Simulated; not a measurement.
# Single-point calculation of CoO

CoO (4 atoms in the cell), computed with DFT PBE+U, scalar-relativistic, plane waves, PAW, Ueff = 3.32 eV on Co d, no spin polarisation.

The structure derives from a Materials Project entry. It belongs to a series of runs on one base structure; here: volume nm: 0.8 V/V0. Figures and captions count atoms from 1; the log counts them from 0 in places.

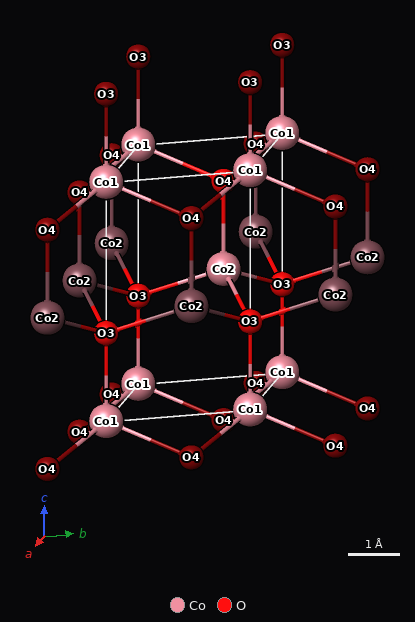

*The structure (ball-and-stick view of the cell of the calculation, seen slightly off an axis; neighbours outside the cell are drawn fainter; atoms are numbered from 1 in the order of the input).*

**Results in brief**

- outcome: converged
- space group (tolerance 0.01 Å): P6₃mc (186)
- electrons treated: 46
- free energy: −11378.3346 eV
- Fermi energy: 14.883 eV
- gap on the k-point mesh: none (metallic)
- pressure: 29.91 GPa
- largest force (length of the vector): 0.236 eV/Å
- hardware: 1 thread of Intel Xeon @ 2.70GHz, 189 GiB of memory available, shared host
- wall time: 27 s
- peak memory: 0.5 GiB

The run has no spin polarisation, so a magnetic state may lie lower.

**The input**
```yaml
crystal:
  lattice:
    - [2.9684313554, 0.0, 0.0]
    - [-1.4842156777, 2.5707369631, 0.0]
    - [0.0, 0.0, 4.8539041208]
  atoms:
    - { symbol: Co, position: [0.0, 0.0, 0.00347414] }
    - { symbol: Co, position: [0.3333333333, 0.6666666667, 0.50336241] }
    - { symbol: O, position: [0.0, 0.0, 0.37160885] }
    - { symbol: O, position: [0.3333333333, 0.6666666667, 0.8715556] }
basis:
  ecutwfc: 420
kpoints:
  mp_grid: { grid: [12, 12, 8] }
hamiltonian:
  xc: pbe
  hubbard: { sites: [{ species: Co, l: d, u_eff: 3.32 }] }
scf:
  occupations: { method: gaussian, width: 0.02 }
output:
  forces: true
  stress: true
  eigenvalues: true
  write_density: true
  write_potential: true
  elf: true
  volumetric_format: npy
```

Command:
```bash
dft run input.yaml --threads 1 --pin off --max-ram 2560MiB --backend cpu --events-out ev --progress --plain --runs-dir out
```

**The program's output**
```
Co: projections on atomic orbitals take those of the free atom [Ne] 3s2 3p6 3d7 4s2, of charge +0.00 (hamiltonian.pseudopotentials.projection_atoms); the dataset's partial waves leave at most 1.4e-6 of an orbital's norm unspanned inside its sphere
O: projections on atomic orbitals take those of the free atom [He] 2s2 2p4, of charge +0.00 (hamiltonian.pseudopotentials.projection_atoms); the dataset's partial waves leave at most 1.9e-8 of an orbital's norm unspanned inside its sphere
Engine: dft, x86_64-unknown-linux-gnu
Pseudopotentials: kind: paw
Pseudopotential: Co, paw, valence charge 17, recommended cutoff 420 eV (normal), Co.paw
Pseudopotential: O, paw, valence charge 6, recommended cutoff 420 eV (normal), O.paw
Functional definition: PBE
  parameter kappa = 0.804
  parameter beta = 0.06672455060314922
  exchange = pbe_x(kappa = kappa, mu = beta*pi^2/3)
  correlation = pbe_c(beta = beta)
Crystal: 4 atoms, lattice volume = 37.040 Å³
Basis set: ecut = 420 eV, 701 PW (Γ), exchange–correlation on 40×40×72 points (8 copies of the dense FFT grid, shifted against one another)
Bands: 28, of which v1, the nominal top of the filled ones, is band 23 counted from 1 (22 counted from 0)
Symmetry: 6 space group operations
Space group: P3m1 (ITA 156), of the structure as read, at distance tolerance 3.3e-5 Å
k-points: 131 of 1152 (time reversal used)
Non-local potential: Co, projectors of the file, l = 0: 3, l = 1: 2, l = 2: 3, l = 3: 1
Non-local potential: O, projectors of the file, l = 0: 2, l = 1: 2, l = 2: 1
PAW form: soft (Blöchl's): semilocal exchange-correlation on the pseudo side does not see the compensation charge
PAW one-centre angular grid: Co, 590 points (default); XC on 64 Gauss nodes
PAW one-centre angular grid: O, 110 points (default); XC on 64 Gauss nodes
Initial density: superposition of atomic densities (chi_scale 0.1, normalization cell, long waves of neutral atoms under a Hubbard term (reshape's long-wave potential 0.00 eV rms, cloud 1.92 Å wide))
Initial wavefunctions: pseudopotential atomic-orbital guess
Functional: x = pbe(κ = 0.804, μ = 0.2195149727645171), c = pbe(β = 0.06672455060314922)
SCF iter   1: F=—  HF=-11383.959629 eV  |F-HF|=—  |Δ(HF+E_count)|=         —  Δρ=3.98e-1  dr2=4.43e1  ethr=3.10e-3  ⟨swp⟩=4.9  Hψ=13066  notcnv=0
preconditioner: auto → Kerker (q_TF=auto, 2.829 Å⁻¹)  [metal: Δε(μ)=0.014 eV  Ē_g=9.547 eV  σ=0.020 eV  W_gap=0.37  n_scr=22 (ndim 8)  ℏωp=33.4 eV  f_vac=0.000  D(μ)=3.78/eV (n_scr^D=42)]
SCF iter   2: F=—  HF=-11381.438656 eV  |F-HF|=—  |Δ(HF+E_count)|=    2.52e0  Δρ=3.02e-1  dr2=1.63e1  ethr=3.10e-3  ⟨swp⟩=4.0  Hψ=10217  notcnv=0  defer=76
SCF iter   3: F=—  HF=-11378.251054 eV  |F-HF|=—  |Δ(HF+E_count)|=    3.19e0  Δρ=5.87e-2  dr2=6.17e-1  ethr=3.10e-3  ⟨swp⟩=3.0  Hψ=8873  notcnv=0  defer=79
SCF iter   4: F=—  HF=-11378.331284 eV  |F-HF|=—  |Δ(HF+E_count)|=   8.02e-2  Δρ=3.55e-2  dr2=3.80e-1  ethr=1.34e-3  ⟨swp⟩=2.8  Hψ=7420  notcnv=0  defer=77
SCF iter   5: F=—  HF=-11378.702287 eV  |F-HF|=—  |Δ(HF+E_count)|=   3.71e-1  Δρ=2.11e-1  dr2=1.55e1  ethr=8.26e-4  ⟨swp⟩=3.2  Hψ=6751  notcnv=0  defer=77  recentre
SCF iter   6: F=—  HF=-11378.329004 eV  |F-HF|=—  |Δ(HF+E_count)|=   3.73e-1  Δρ=1.61e-2  dr2=6.31e-2  ethr=8.26e-4  ⟨swp⟩=2.1  Hψ=6217  notcnv=0  defer=81
SCF iter   7: F=—  HF=-11378.334699 eV  |F-HF|=—  |Δ(HF+E_count)|=   5.69e-3  Δρ=5.70e-3  dr2=8.15e-3  ethr=1.37e-4  ⟨swp⟩=2.0  Hψ=4166  notcnv=0  defer=81
SCF iter   8: F=—  HF=-11378.334424 eV  |F-HF|=—  |Δ(HF+E_count)|=   2.75e-4  Δρ=2.81e-3  dr2=1.84e-3  ethr=1.77e-5  ⟨swp⟩=2.0  Hψ=5863  notcnv=0  defer=81
SCF iter   9: F=—  HF=-11378.334529 eV  |F-HF|=—  |Δ(HF+E_count)|=   1.05e-4  Δρ=6.86e-4  dr2=1.42e-4  ethr=4.00e-6  ⟨swp⟩=2.4  Hψ=5246  notcnv=0  defer=81
SCF iter  10: F=—  HF=-11378.334546 eV  |F-HF|=—  |Δ(HF+E_count)|=   1.74e-5  Δρ=3.72e-4  dr2=4.41e-5  ethr=3.09e-7  ⟨swp⟩=2.1  Hψ=5072  notcnv=0  defer=81
SCF iter  11: F=—  HF=-11378.334553 eV  |F-HF|=—  |Δ(HF+E_count)|=   6.76e-6  Δρ=2.59e-4  dr2=2.24e-5  ethr=9.59e-8  ⟨swp⟩=1.0  Hψ=3595  notcnv=0  defer=81
SCF iter  12: F=—  HF=-11378.334553 eV  |F-HF|=—  |Δ(HF+E_count)|=   2.98e-7  Δρ=1.84e-4  dr2=1.23e-5  ethr=4.87e-8  ⟨swp⟩=1.0  Hψ=3587  notcnv=0  defer=81
SCF iter  13: F=—  HF=-11378.334552 eV  |F-HF|=—  |Δ(HF+E_count)|=   1.58e-7  Δρ=6.38e-5  dr2=1.49e-6  ethr=2.68e-8  ⟨swp⟩=1.0  Hψ=3587  notcnv=0  defer=81
SCF iter  14: F=—  HF=-11378.334552 eV  |F-HF|=—  |Δ(HF+E_count)|=  1.84e-10  Δρ=6.25e-5  dr2=1.42e-6  ethr=3.24e-9  ⟨swp⟩=1.0  Hψ=3587  notcnv=0  defer=81
SCF iter  15: F=—  HF=-11378.334552 eV  |F-HF|=—  |Δ(HF+E_count)|=   6.14e-9  Δρ=4.57e-5  dr2=7.54e-7  ethr=3.09e-9  ⟨swp⟩=1.0  Hψ=3587  notcnv=0  defer=81
SCF iter  16: F=—  HF=-11378.334552 eV  |F-HF|=—  |Δ(HF+E_count)|=   1.15e-8  Δρ=5.17e-5  dr2=9.59e-7  ethr=1.64e-9  ⟨swp⟩=1.0  Hψ=3587  notcnv=0  defer=81
SCF iter  17: F=-11378.334552 eV  HF=-11378.334552 eV  |F-HF|=6.79e-8  |Δ(HF+E_count)|=   1.40e-8  Δρ=1.46e-5  dr2=7.44e-8  ethr=2.17e-10  ⟨swp⟩=9.5  Hψ=23872  notcnv=0
SCF 1 converged in 17 iterations: F = -11378.334552 eV  dr2 = 7.44e-8
  greatest PAW one-centre occupation: 1.002 electrons in one spin orbital (limit 2), on the Co atom at site 0 (counted from 0), in its partial waves of l = 1
```

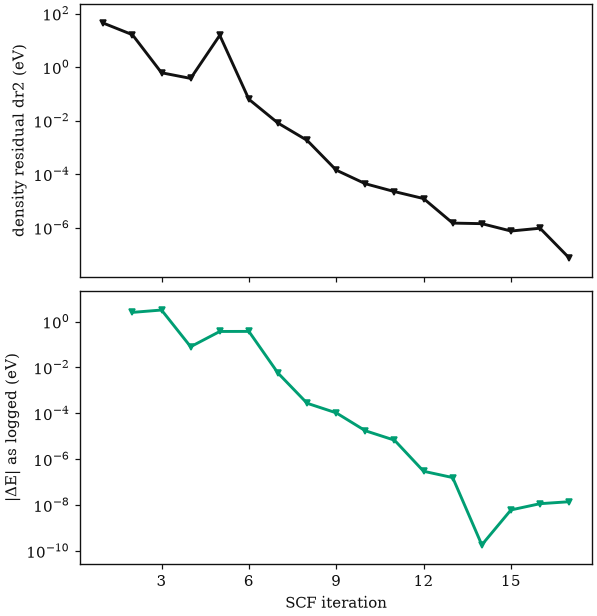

*Convergence of the self-consistent field: density residual dr2 and size of the energy change against the SCF iteration.*

The residual comes down, with one marked jump up, by a factor of about 40, at step 5.

```
SCF converged after 17 iterations
Free energy (F): -11378.334552 eV
Harris-Foulkes:  -11378.334552 eV  (|F-HF|=6.79e-8)
Internal energy: -11378.333623 eV  (E = F + TS)
E sigma→0 (E₀):  -11378.334088 eV
Entropy (-TS):   -0.000929 eV (-0.232 meV/atom)
Fermi energy:    14.882738 eV
--- Per-component energies (eV) ---
  E_band       = -591.208680
  E_kinetic    = 1258.711428
  E_local      = -7170.644573  (includes V_loc(G=0)·N_el)
  E_nonlocal   = 1027.917426
  E_hartree    = 2984.050608
  E_xc         = -462.692990
  E_vxc        = -595.172440  (∫ρ·V_xc dr)
  E_hubbard    = 5.206151  (on-site DFT+U / exact-exchange correction)
  E_vhub       = -15.105069  (the Hubbard potential's part of the band-sum identity)
  E_paw        = -3356.536682  (= ΣΔE_a)
  E_vpaw       = -1065.020853  (= ΣTr[D̂ρ^β])
  E_aug_tail   = 0.005070  (compensation charges beyond the density's cutoff)
  E_ewald      = -5664.350061
  E_smearing   = -0.000929  (= −TS)
  E_closure    = 0.000000  (closes the sum)
  Σ components = -11378.334552   (vs F -11378.334552, Δ=0.00e0)
--- Forces (eV/Å), atoms counted from 1 ---
  atom   1  Co     0.00000000     0.00000000    -0.22876205
  atom   2  Co     0.00000000     0.00000000    -0.22592128
  atom   3  O      0.00000000     0.00000000     0.23617605
  atom   4  O      0.00000000    -0.00000000     0.21849870
  max |Σ_I F_I| component: 8.58e-6 eV/Å
--- Stress (GPa, compression-positive) ---
       22.774145      -0.000000       0.000000
        0.000000      22.774145      -0.000000
        0.000000      -0.000000      44.180675
  P = ⅓ Tr σ = 29.9097 GPa (299.097 kbar)
--- Band table (eV; the first three rows and the last of 131) ---
  k-point 0: bands = ["-79.9076", "-79.9020", "-43.3203", "-43.2546", "-43.2428", "-43.2428", "-43.2329", "-43.2329", "-7.0700", "-6.1407", "6.2193", "7.4489", "7.6265", "7.6265", "7.9418", "7.9418", "11.8537", "11.8537", "12.7713", "12.7713", "13.4791", "15.3783", "15.3783", "15.6120", "16.6228", "16.7872", "16.7872", "21.7274"]
  k-point 1: bands = ["-79.9075", "-79.9023", "-43.3179", "-43.2571", "-43.2424", "-43.2424", "-43.2332", "-43.2332", "-7.0352", "-6.1764", "6.2280", "7.3592", "7.6326", "7.6326", "7.9234", "7.9234", "11.8957", "11.8957", "12.7477", "12.7477", "13.6214", "15.4254", "15.4254", "15.6768", "16.6841", "16.7307", "16.7307", "21.2457"]
  k-point 2: bands = ["-79.9068", "-79.9029", "-43.3108", "-43.2643", "-43.2414", "-43.2414", "-43.2343", "-43.2343", "-6.9355", "-6.2777", "6.2711", "7.1286", "7.6526", "7.6526", "7.8742", "7.8742", "12.0131", "12.0131", "12.6729", "12.6729", "14.0057", "15.5648", "15.5648", "15.6965", "16.5706", "16.5706", "16.9935", "20.3694"]
  k-point 130: bands = ["-79.9009", "-79.9004", "-43.2987", "-43.2975", "-43.2676", "-43.2674", "-43.2598", "-43.2588", "-5.9430", "-5.9392", "6.6338", "6.6343", "6.9211", "6.9244", "8.4859", "8.4874", "12.2841", "12.2851", "12.8760", "12.8768", "13.6616", "13.6658", "14.1579", "14.1593", "15.1228", "15.1260", "23.2459", "23.2499"]
Occupation matrices written to [file]
```

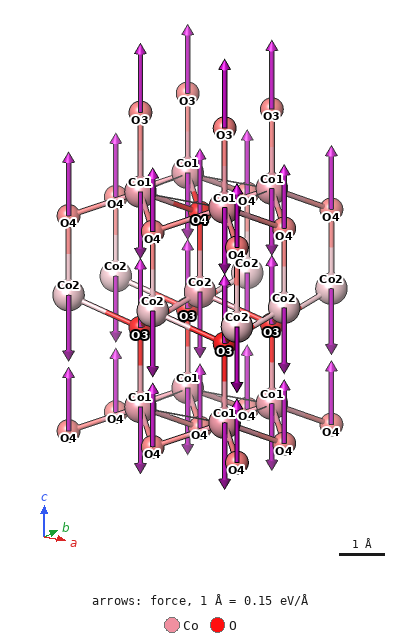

*Forces on the atoms as pink arrows (ball-and-stick view of the cell of the calculation, seen slightly off an axis; neighbours outside the cell are drawn fainter; atoms are numbered from 1 in the order of the input).*

The largest act on O3 (0.24 eV/Å); Co1, Co2 (0.23 eV/Å); O4 (0.22 eV/Å). The geometry is not a stationary point of this energy.

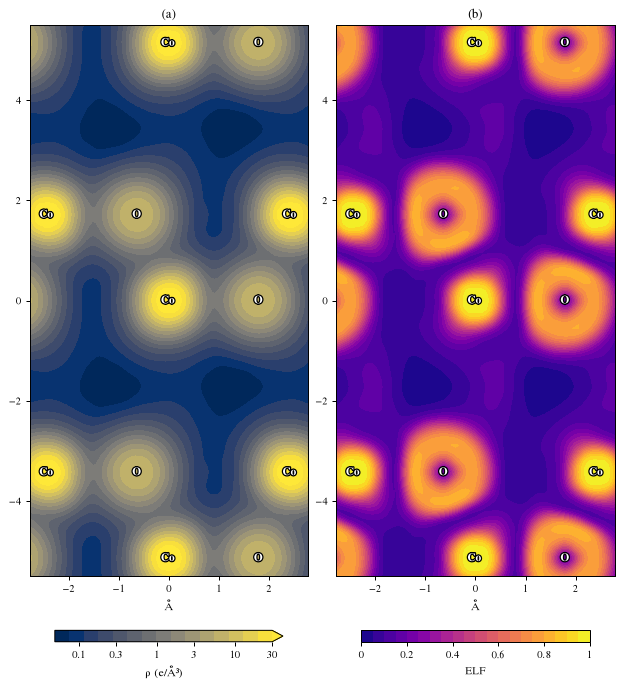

*(a) valence electron density; (b) electron localisation function on the (110) plane of the conventional cell.*

Atoms in the plane: Co and O. Co–O (1.79 Å): the density is about 1 e/Å³ at the midpoint; the ELF is about 0.20 at the midpoint (no shared pair; the contact is polar). Co–O (1.83 Å): ρ at the midpoint is about 0.92 e/Å³; the ELF is about 0.20 at the midpoint; a polar contact without a shared pair, in a metal. Away from the nuclei the density in this plane falls to 0.05 e/Å³ at its lowest. The strong features right at Co lie inside the PAW spheres (semicore, d or f shells) and say nothing about bonding. Core electrons are frozen (PAW), so the fields are smoothed inside the atomic spheres.

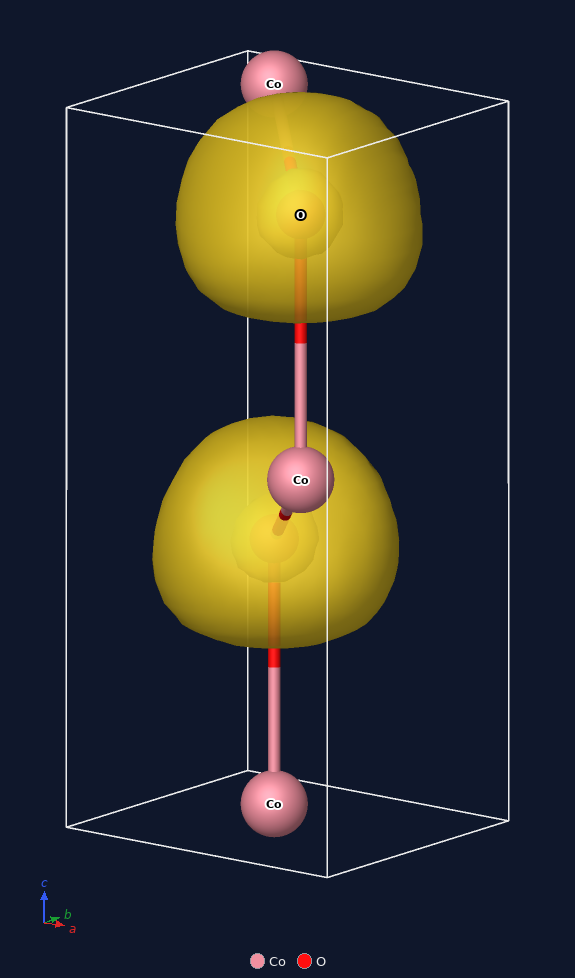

*Isosurface of the electron localisation function at 0.6 (yellow), seen at an oblique angle. Only the valence region is drawn (cores and ρ < 0.01 e/Å³ removed). Sticks mark near contacts. The outline is the cell set on symmetry axes.*

Values along the shortest contacts: Co–O (1.79 Å): the ELF is about 0.20 at the midpoint (a polar contact without a shared pair, in a metal). Co–O (1.83 Å): the ELF is about 0.20 at the midpoint (a polar contact without a shared pair, in a metal).
